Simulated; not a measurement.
# Sensitivity of the G0W0 gap of BiOBr (P4/nmm)

Aim: change settings of a G0W0 run on BiOBr (P4/nmm) and see what moves.

Program: an electronic-structure code. Level of theory: G0W0 on LDA, plane waves, PAW. Results are calculated unless marked as measured.

The database entry behind the starting cell differs from later determinations by our own check (0.1 to 0.3 % short, probably kX units), so it need not match the best structure at ambient conditions.

### Step 1. Starting point

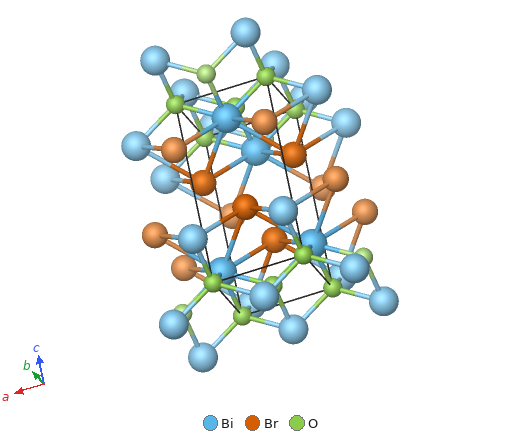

Start, viewed from a free direction; bismuth blue, bromine orange, oxygen green. Some periodic images of atoms are drawn too.

The cell and positions come from the Crystallography Open Database and are kept as given unless a step says otherwise. Spin-orbit coupling is left out unless a step names it. The default PAW set here is soft_2. Its files were made with PBE.

### Step 2. The base run: 4×4×2 mesh, 182 empty bands, screening to 75 eV

Now the one-shot GW correction: screening in the RPA, then the self-energy of the levels asked for.

Input file input.yaml:

```yaml
crystal:
  lattice:
    - [3.916, 0.0, 0.0]
    - [0.0, 3.916, 0.0]
    - [0.0, 0.0, 8.077]
  atoms:
    - { symbol: Bi, position: [0.0, 0.5, 0.154] }
    - { symbol: Bi, position: [0.5, 0.0, 0.846] }
    - { symbol: Br, position: [0.0, 0.5, 0.653] }
    - { symbol: Br, position: [0.5, 0.0, 0.347] }
    - { symbol: O, position: [0.0, 0.0, 0.0] }
    - { symbol: O, position: [0.5, 0.5, 0.0] }
kpoints:
  mp_grid: { grid: [4, 4, 2] }
hamiltonian:
  xc: lda
scf:
  occupations: { method: fixed }
gw:
  n_empty_bands: 182
  ecut_chi: 75
  qp_bands: [v2, c2]
  qp_kpoints: band_edges
  screening: { model: contour_deformation }
```

The run is started by

```sh
$ dft run input.yaml --threads 3 --pin off --max-ram 64512MiB --backend cuda --events-out ev --progress --plain --runs-dir out --devices 1 --max-vram 24GiB  # rebuilt from the run's record
```

Numbers of over 12 decimals in the logs are rounded to 6 here.

Output:

```text
GPUs: using 1 of 1 available (devices: 1).
Engine: dft, x86_64-unknown-linux-gnu
Pseudopotentials: kind: paw
Pseudopotential: Bi, paw, valence charge 15, recommended cutoff 420 eV (normal), Bi.paw
Pseudopotential: Br, paw, valence charge 7, recommended cutoff 420 eV (normal), Br.paw
Pseudopotential: O, paw, valence charge 6, recommended cutoff 420 eV (normal), O.paw
Functional definition: SPW92
  exchange = slater_x
  correlation = pw_c
device memory: the entry about to start is reckoned to put 1.5 GiB on a device that reports 64.3 GiB free (of which the cap on the GPU budget leaves the run 24.0 GiB)
GPU FFT provider: cuFFT
GPU libraries: cuBLAS 13.8.2, cuFFT 12.4.0, cuSOLVER 12.3.4
Crystal: 6 atoms, lattice volume = 123.861 Å³
Basis set: ecut = 420 eV, 2419 PW (Γ)
Bands: 34, of which v1, the nominal top of the filled ones, is band 28 counted from 1 (27 counted from 0)
Symmetry: 16 space group operations
Space group: P4/nmm (ITA 129), of the structure as read, at distance tolerance 5.0e-5 Å
k-points: 12 of 32
Non-local potential: Bi, projectors of the file, l = 0: 2, l = 1: 2, l = 2: 2, l = 3: 2
Non-local potential: Br, projectors of the file, l = 0: 2, l = 1: 2, l = 2: 2
Non-local potential: O, projectors of the file, l = 0: 2, l = 1: 2, l = 2: 1
PAW form: soft (Blöchl's): semilocal exchange-correlation on the pseudo side does not see the compensation charge
PAW frozen core: Bi, regenerated for the run's functional, and the local potential with it (the file was generated under x = pbe(κ = 0.804, μ = 0.219515), c = pbe(β = 0.066725))
PAW frozen core: Br, regenerated for the run's functional, and the local potential with it (the file was generated under x = pbe(κ = 0.804, μ = 0.219515), c = pbe(β = 0.066725))
PAW frozen core: O, regenerated for the run's functional, and the local potential with it (the file was generated under x = pbe(κ = 0.804, μ = 0.219515), c = pbe(β = 0.066725))
PAW one-centre angular grid: Bi, 590 points (default); XC on 64 Gauss nodes
PAW one-centre angular grid: Br, 110 points (default); XC on 64 Gauss nodes
PAW one-centre angular grid: O, 110 points (default); XC on 64 Gauss nodes
Initial density: superposition of atomic densities (neutral atoms: chi_scale 0, normalization atom), corrected by the library's trained network
Initial wavefunctions: pseudopotential atomic-orbital guess
GPU buffer pool allocated for 39366 grid points (all kernels)
GPU transforms: local potential and band sums: pruned to the plane-wave sphere, on 27×27×54
Functional: x = slater, c = lda
SCF iter   1: F=—  HF=-30671.921999 eV  |F-HF|=—  |Δ(HF+E_count)|=         —  Δρ=1.12e-2  dr2=1.43e-1  ethr=1.77e-3  ⟨swp⟩=5.1  Hψ=1557  notcnv=0  defer=45
[...]
E_vxc        = -688.185468  (∫ρ·V_xc dr)
  E_paw        = -25321.059286  (= ΣΔE_a)
  E_vpaw       = -677.018285  (= ΣTr[D̂ρ^β])
  E_aug_tail   = 0.003956  (compensation charges beyond the density's cutoff)
  E_ewald      = -3516.430001
  E_core_change = 0.597096  (= ΣΔE_core)
  E_smearing   = -0.000000  (= −TS)
  E_closure    = -0.000000  (closes the sum)
  Σ components = -30671.888215   (vs F -30671.888215, Δ=0.00e0)
--- Band table (eV; the first three rows and the last of 12) ---
  k-point 0: bands = [... 24 lower, 6.2362, 6.5048, 6.5048, 6.5707, 9.5218, 10.4335, 12.1099, 12.1099, ... 2 higher]
  k-point 1: bands = [... 24 lower, 6.2999, 6.8204, 6.8204, 7.1240, 9.3333, 9.6153, 11.9342, 11.9342, ... 2 higher]
  k-point 2: bands = [... 24 lower, 6.6604, 6.7123, 6.9511, 7.1346, 11.0739, 11.3341, 11.3982, 11.8780, ... 2 higher]
  k-point 11: bands = [... 24 lower, 6.1493, 6.1493, 6.2252, 6.2252, 11.2205, 11.2205, 12.4909, 12.4909, ... 2 higher]
--- G₀W₀: contour deformation, 6 samples at zero and on the imaginary axis and 1 off it, 32 q-points, 182 empty bands' worth ---
  eigenvalues of the whole cell's RPA ε∞ on this k-mesh (on a slab, of 1 + 4πα/V) = 5.6112, 7.6325, 7.6325; static W/v taken at q = 0 is 0.143498
  bands read: the sum over 210 bands ends inside a degenerate multiplet in 1 slot, whose members it reads at an even weight; the widest, k=1: bands 210 to 211 (counted from 1) at 1/2 each
  gw.qp_kpoints: band_edges: 10 of 12 stored k-points solved, in 1 pass; an edge of the gap read off the rows below is read off those points alone
    valence top: of the k-points left out ik 8 came nearest to being solved in a further pass, in band 28 (counted from 1, as in the quasiparticle table): it holds the edge there only if its correction is more favourable than any solved in that band by at least 0.782 eV; those differ by 0.339 eV
    conduction bottom: of the k-points left out ik 8 came nearest to being solved in a further pass, in band 29 (counted from 1, as in the quasiparticle table): it holds the edge there only if its correction is more favourable than any solved in that band by at least 1.867 eV; those differ by 0.293 eV
    ik  band        ε_KS         Σx   Σc(E_QP)       V_xc       Z   E_QP_lin       E_QP  E_QP is
     0    27      6.5048   -19.6303     2.9038   -16.3601  0.7503     6.1358     6.1384  root
     0    28      6.5707   -18.6337     2.3665   -15.9482  0.7595     6.2498     6.2517  root
     0    29      9.5218   -10.5123    -3.5375   -14.8926  0.8062    10.3729    10.3646  root
     0    30     10.4335   -10.8693    -3.4040   -15.1485  0.7965    11.3188    11.3087  root
     1    27      6.8204   -19.9977     2.8831   -16.7301  0.7531     6.4332     6.4359  root
     1    28      7.1240   -19.7846     2.4967   -16.9514  0.7615     6.7856     6.7875  root
     1    29      9.3333    -9.7949    -3.3992   -13.9245  0.8078    10.0695    10.0637  root
     1    30      9.6153    -9.4705    -3.6169   -13.9999  0.8104    10.5374    10.5279  root
[...]
10    27      6.4978   -19.8763     3.0522   -16.4133  0.7471     6.0836     6.0870  root
    10    28      6.4978   -19.8763     3.0522   -16.4133  0.7471     6.0836     6.0870  root
    10    29     10.5245   -10.4290    -3.4930   -14.7464  0.8025    11.3567    11.3489  root
    10    30     10.5245   -10.4290    -3.4930   -14.7464  0.8025    11.3567    11.3489  root
[key lines of the parts left out:]
SCF converged after 7 iterations
Free energy (F): -30671.888215 eV
Fermi energy:    7.174507 eV
```

It took 7.2 s on 1 × NVIDIA H100 80GB HBM3 (shared by 3 runs) with 3 threads of AMD EPYC 7R13 (Zen 3), shared host; peak memory 1.2 GiB; 11 s of CPU time.

Numbers from this step:

```yaml
bands_summed: 210
rpa_eps_infinity_on_this_mesh_eigenvalues: 5.611, 7.633, 7.633
plane_waves_in_the_screening_matrix: 175
q_points_in_the_mesh: 32
g0w0_gap_on_the_mesh: 3.028 eV
k_of_the_valence_top: 0, -0.5, 0
k_of_the_conduction_bottom: 0, 0, -0.5
starting_gap_on_the_mesh: 2.159 eV
z_at_the_valence_top: 0.7596
z_at_the_conduction_bottom: 0.8078
least_direct_g0w0_gap_on_the_computed_points: 3.276 eV
```

The gap on the mesh goes from 2.16 eV to 3.03 eV, a correction of +0.87 eV, though a band edge has moved to another state.

### Step 3. Variant: fewer bands

input.yaml, as its differences from that of step 2:

```diff
@@ -19,4 +19,4 @@
 gw:
-  n_empty_bands: 182
-  ecut_chi: 75
+  n_empty_bands: 93
+  ecut_chi: 140
   qp_bands: [v2, c2]
```

Output:

```text
GPUs: using 1 of 1 available (devices: 1).
[...]
GPU FFT provider: cuFFT
GPU libraries: cuBLAS 13.8.2, cuFFT 12.4.0, cuSOLVER 12.3.4
Crystal: 6 atoms, lattice volume = 123.861 Å³
Basis set: ecut = 420 eV, 2419 PW (Γ)
Bands: 34, of which v1, the nominal top of the filled ones, is band 28 counted from 1 (27 counted from 0)
[... 1 set-up line as in the run before ...]
[...]
k-points: 12 of 32
[...]
GPU buffer pool allocated for 39366 grid points (all kernels)
[...]
SCF iter   1: F=—  HF=-30671.921999 eV  |F-HF|=—  |Δ(HF+E_count)|=         —  Δρ=1.12e-2  dr2=1.43e-1  ethr=1.77e-3  ⟨swp⟩=5.1  Hψ=1557  notcnv=0  defer=45
[...]
SCF iter   7: F=-30671.888215 eV  HF=-30671.888215 eV  |F-HF|=5.99e-9  |Δ(HF+E_count)|=   1.31e-7  Δρ=3.17e-6  dr2=1.53e-8  ethr=1.79e-10  ⟨swp⟩=10.0  Hψ=1749  notcnv=0
SCF 1 converged in 7 iterations: F = -30671.888215 eV  dr2 = 1.53e-8
[...]
NSCF: frozen V_eff on 12 k-points
[...]
G₀W₀ screening: q 1/12
[... further progress lines ...]
SCF converged after 7 iterations
Free energy (F): -30671.888215 eV
[...]
Internal energy: -30671.888215 eV  (E = F + TS)
E sigma→0 (E₀):  -30671.888215 eV
Fermi energy:    7.174507 eV
[...]
--- Band table (eV; the first three rows and the last of 12) ---
  k-point 0: bands = [... 24 lower, 6.2362, 6.5048, 6.5048, 6.5707, 9.5218, 10.4335, 12.1099, 12.1099, ... 2 higher]
  k-point 1: bands = [... 24 lower, 6.2999, 6.8204, 6.8204, 7.1240, 9.3333, 9.6153, 11.9342, 11.9342, ... 2 higher]
  k-point 2: bands = [... 24 lower, 6.6604, 6.7123, 6.9511, 7.1346, 11.0739, 11.3341, 11.3982, 11.8780, ... 2 higher]
  k-point 11: bands = [... 24 lower, 6.1493, 6.1493, 6.2252, 6.2252, 11.2205, 11.2205, 12.4909, 12.4909, ... 2 higher]
[...]
0    27      6.5048   -19.6303     3.1040   -16.3601  0.7489     6.3381     6.3386  root
     0    28      6.5707   -18.6337     2.5639   -15.9482  0.7588     6.4488     6.4491  root
     0    29      9.5218   -10.5123    -3.2651   -14.8926  0.8055    10.6521    10.6370  root
     0    30     10.4335   -10.8693    -3.1521   -15.1485  0.7971    11.5788    11.5607  root
     1    27      6.8204   -19.9977     3.0841   -16.7301  0.7518     6.6363     6.6369  root
     1    28      7.1240   -19.7846     2.6980   -16.9514  0.7606     6.9886     6.9889  root
     1    29      9.3333    -9.7949    -3.1379   -13.9245  0.8071    10.3360    10.3250  root
     1    30      9.6153    -9.4705    -3.3711   -13.9999  0.8114    10.7896    10.7737  root
[...]
10    27      6.4978   -19.8763     3.2416   -16.4133  0.7457     6.2754     6.2764  root
    10    28      6.4978   -19.8763     3.2416   -16.4133  0.7457     6.2754     6.2764  root
    10    29     10.5245   -10.4290    -3.2208   -14.7464  0.8021    11.6355    11.6210  root
    10    30     10.5245   -10.4290    -3.2208   -14.7464  0.8021    11.6355    11.6210  root
```

Run time: 8.5 s. Hardware: 1 × NVIDIA H100 80GB HBM3 (shared by 3 runs) with 3 threads; peak memory 1.5 GiB; 15 s of CPU time.

Against the base:

```csv
setting,base,variant
empty bands,182,93
screening cutoff (eV),75,140
```

```csv
quantity,variant,base
starting gap on the mesh,2.159,2.159
G0W0 gap on the mesh,3.075,3.028
least direct G0W0 gap on the computed points,3.336,3.276
Z at the valence top,0.757,0.760
Z at the conduction bottom,0.807,0.808
```

### Step 4. Variant: norm-conserving files, smooth pair densities

This step: G0W0 on LDA, plane waves, norm-conserving pseudopotentials.

input.yaml, as its differences from that of step 3:

```diff
@@ -16,2 +16,3 @@
   xc: lda
+  pseudopotentials: { kind: nc }
 scf:
@@ -19,4 +20,4 @@
 gw:
-  n_empty_bands: 93
-  ecut_chi: 140
+  n_empty_bands: 201
+  ecut_chi: 80
   qp_bands: [v2, c2]
@@ -24 +25,2 @@
   screening: { model: contour_deformation }
+  pair_densities: pseudo
```

Output:

```text
GPUs: using 1 of 1 available (devices: 1).
[...]
GPU FFT provider: cuFFT
GPU libraries: cuBLAS 13.8.2, cuFFT 12.4.0, cuSOLVER 12.3.4
Crystal: 6 atoms, lattice volume = 123.861 Å³
Basis set: ecut = 1142.878222 eV, 10817 PW (Γ)
Bands: 34, of which v1, the nominal top of the filled ones, is band 28 counted from 1 (27 counted from 0)
[... 1 set-up line as in the run before ...]
[...]
k-points: 12 of 32
[...]
GPU buffer pool allocated for 182250 grid points (all kernels)
[...]
SCF iter   1: F=—  HF=-6205.463669 eV  |F-HF|=—  |Δ(HF+E_count)|=         —  Δρ=3.79e-2  dr2=1.47e0  ethr=3.10e-3  ⟨swp⟩=4.9  Hψ=1435  notcnv=0  defer=44
[...]
SCF iter   9: F=-6204.916701 eV  HF=-6204.916701 eV  |F-HF|=6.04e-9  |Δ(HF+E_count)|=   3.94e-9  Δρ=2.39e-6  dr2=7.90e-9  ethr=1.79e-10  ⟨swp⟩=2.7  Hψ=853  notcnv=0
SCF 1 converged in 9 iterations: F = -6204.916701 eV  dr2 = 7.90e-9
[...]
G₀W₀ screening: q 1/12
[... further progress lines ...]
SCF converged after 9 iterations
Free energy (F): -6204.916701 eV
[...]
Internal energy: -6204.916701 eV  (E = F + TS)
E sigma→0 (E₀):  -6204.916701 eV
Fermi energy:    7.266205 eV
[...]
--- Band table (eV; the first three rows and the last of 12) ---
  k-point 0: bands = [... 24 lower, 6.3306, 6.5988, 6.5988, 6.6640, 9.6156, 10.5197, 12.1972, 12.1972, ... 2 higher]
  k-point 1: bands = [... 24 lower, 6.3949, 6.9143, 6.9143, 7.2161, 9.4297, 9.7022, 12.0222, 12.0222, ... 2 higher]
  k-point 2: bands = [... 24 lower, 6.7544, 6.8044, 7.0462, 7.2258, 11.1569, 11.4185, 11.4938, 11.9643, ... 2 higher]
  k-point 11: bands = [... 24 lower, 6.2454, 6.2454, 6.3212, 6.3212, 11.3181, 11.3181, 12.5611, 12.5611, ... 2 higher]
[...]
0    27      6.5988   -16.9681     2.9592   -13.3745  0.7494     5.9564     5.9645  root
     0    28      6.6640   -15.8897     2.4395   -12.7707  0.7584     5.9753     5.9844  root
     0    29      9.6156    -9.0195    -3.0480   -12.3518  0.8045     9.9008     9.8999  root
     0    30     10.5197    -9.0304    -2.9587   -12.3118  0.7951    10.8435    10.8423  root
     1    27      6.9143   -17.0053     2.9111   -13.4386  0.7522     6.2506     6.2588  root
     1    28      7.2161   -16.6268     2.5439   -13.3480  0.7602     6.4714     6.4812  root
     1    29      9.4297    -8.5516    -2.9585   -11.7666  0.8063     9.6869     9.6862  root
     1    30      9.7022    -7.9485    -3.1683   -11.4756  0.8091    10.0623    10.0610  root
[...]
10    27      6.5940   -17.1870     3.1086   -13.3658  0.7462     5.8704     5.8815  root
    10    28      6.5940   -17.1870     3.1086   -13.3658  0.7462     5.8704     5.8815  root
    10    29     10.6232    -8.8720    -3.0556   -12.2553  0.8010    10.9520    10.9508  root
    10    30     10.6232    -8.8720    -3.0556   -12.2553  0.8010    10.9520    10.9508  root
```

Elapsed: 12 s, on 1 × NVIDIA H100 80GB HBM3 (shared by 3 runs) with 3 threads; peak memory 1.7 GiB.

The G0W0 gap on the mesh is 2.971 eV.

Against the base:

```csv
setting,base,variant
files,default PAW,norm-conserving
empty bands,182,201
screening cutoff (eV),75,80
pair densities,-,pseudo
```

```csv
quantity,variant,base
starting gap on the mesh,2.164,2.159
G0W0 gap on the mesh,2.971,3.028
least direct G0W0 gap on the computed points,3.205,3.276
Z at the valence top,0.758,0.760
Z at the conduction bottom,0.806,0.808
```

### Step 5. Results

```json
{
  "base": "3.03 eV, 7.2 s",
  "fewer bands": "3.08 eV, 8.5 s",
  "norm-conserving files, smooth pair densities": "2.97 eV, 12 s"
}
```

**Reading.** Fewer bands: the gap moves by +0.05 eV; such settings are too crude to quote. The variant differs from the base in empty bands and screening cutoff together, so the change can't be laid to one of them. Norm-conserving files, smooth pair densities: the gap moves by −0.06 eV (the plane-wave cutoff goes from 420 to 1142.88 eV). The variant differs from the base in files, empty bands, screening cutoff and pair densities together, so the change can't be laid to one of them. All runs here use a coarse mesh and modest cutoffs; they test settings and are not final values. The 4×4×2 mesh is coarse for this cell (its supercell is 16 Å along the shortest edge). The RPA ε∞ on it, from the LDA start, is 5.61 and 7.63; such meshes misread the long-range screening, most where the gap is narrow. Where an edge is built on 6p states of lead, bismuth or thallium, scalar-relativistic gaps usually stand too wide, by a few tenths to over one eV. The many-body steps are scalar-relativistic: spin-orbit coupling is not in them.

[Paths, hosts, dates, memory and timing lines, banners, echoed tables and standing remarks are left out of the program output.]

[Logs are printed without paths, hosts, clocks, repeated set-up lines and the standing remarks that a program may print on its own settings, such as how far it seeks lower states.]

[Runs of the session that timed out or met a known fault of the program may be left out.]

[Cells called generated may have been cut or substituted from an entry of the Crystallography Open Database or the Materials Project.]

[Hosts, paths, dates, database ids (printed as entryN), source tags and the programs' standing remarks are cut or masked in the printed files.]
